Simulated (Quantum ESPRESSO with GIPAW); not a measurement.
# NMR shieldings of GaN by PBEsol, BLYP and PBE

GaN in the cubic space group F4̄3m. Shieldings were computed by the GIPAW method with PBEsol, BLYP and PBE in Quantum ESPRESSO, with the atoms as given. Atoms, cutoff and mesh are the same in all of them. The shieldings leave out the macroscopic shape term, which is the same for all sites.

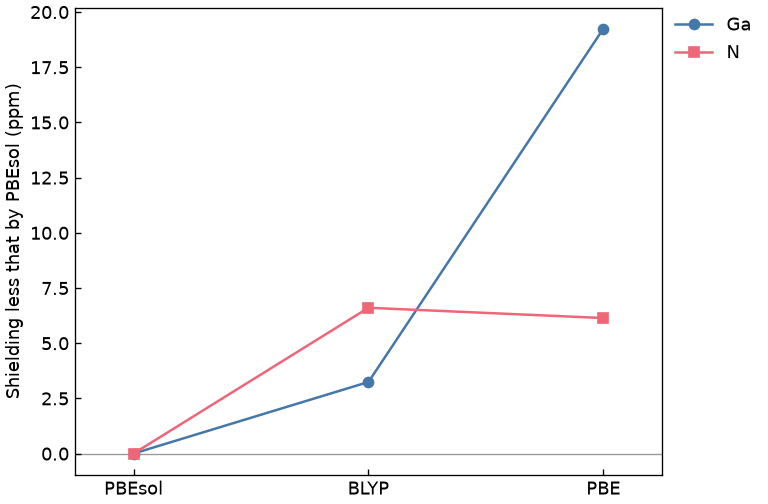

```
site         neighbours  PBEsol (ppm)  BLYP (ppm)  PBE (ppm)
  Ga   four N at 1.95 Å        1316.4      1319.7     1335.7
   N  four Ga at 1.95 Å          98.7       105.3      104.8
```

Ga answers more to the functional: its shielding spans 19.2 ppm, that of N only 6.6 ppm. A reference compound computed with the same functional takes up part of such changes, so shifts agree better than shieldings. NMR of GaN has been measured on another structure (P6₃mc).

Wall times in the study that this comes from, which may hold more runs than are used here (GaN, 2 atoms, k-mesh 11×11×11, cutoff 70 Ry), all on 4 MPI ranks of Arm Neoverse V1, shared host:

| program | run | level | wall time |
| --- | --- | --- | --- |
| Quantum ESPRESSO | SCF | PBE | 24 s |
| Quantum ESPRESSO's gipaw.x | NMR shieldings | PBE | 3.3 min |
| Quantum ESPRESSO | SCF | BLYP | 20 s |
| Quantum ESPRESSO's gipaw.x | NMR shieldings | BLYP | 3.3 min |
| Quantum ESPRESSO | SCF | PBEsol | 20 s |
| Quantum ESPRESSO's gipaw.x | NMR shieldings | PBEsol | 3.4 min |

Each time is that of one step. Some steps read the files of earlier runs, which need not all be listed here.

[This study's Quantum ESPRESSO runs used a patched development version (8.0dev).]
